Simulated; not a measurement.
# Magnetic transition of MnPt₃ from computed couplings

MnPt₃, cubic, space group Pm3̄m (No. 221), with a = 3.900 Å. Exchange couplings were calculated with the PBEsol functional (a plane-wave cutoff of 420 eV and 10 × 10 × 10 k-points), in the ferromagnetic state. A classical Heisenberg model with these couplings (pairs out to 11.0 Å, 512 spins in a periodic cell) was then sampled by Monte Carlo. The order parameter is 1 when all spins follow the pattern of the state that the couplings come from.

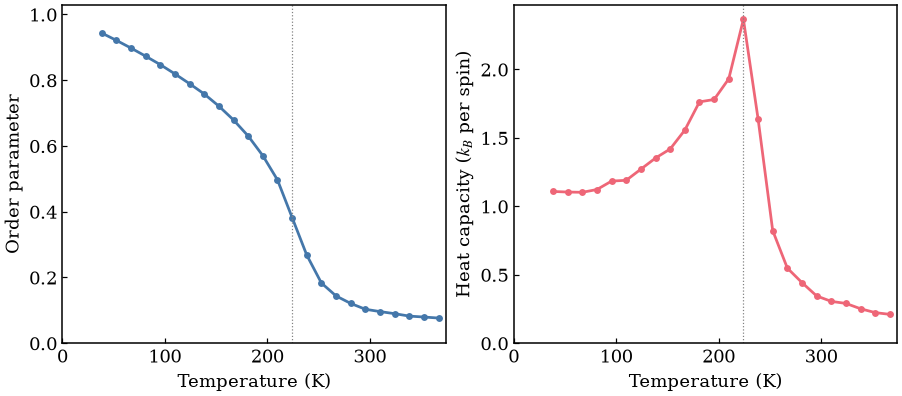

## Read from the plot

1. At what temperature does the order melt in this model?
2. Mean-field theory with the same couplings gives 319 K. How far is that from the simulation, and why?

## Answers

1. The heat capacity is highest at 224 K, and the order parameter falls through one half at 209 K.
2. It lies 42 % above the peak. Mean-field theory leaves out fluctuations; the small cell also moves the peak down by a few per cent.

Above the transition the order parameter doesn't drop to zero, because the cell holds only 512 spins. This is the order of the calculation; it isn't set against experiment here.

Cost of the run (SCF, exchange couplings and bands, from a saved state, PBEsol, spin-polarised, MnPt3, 4 atoms, k-mesh 10×10×10, cutoff 420 eV): 81 s of wall time on 4 threads of Intel Xeon 6975P-C (Granite Rapids), shared host. The earlier runs whose files it reads are not counted.
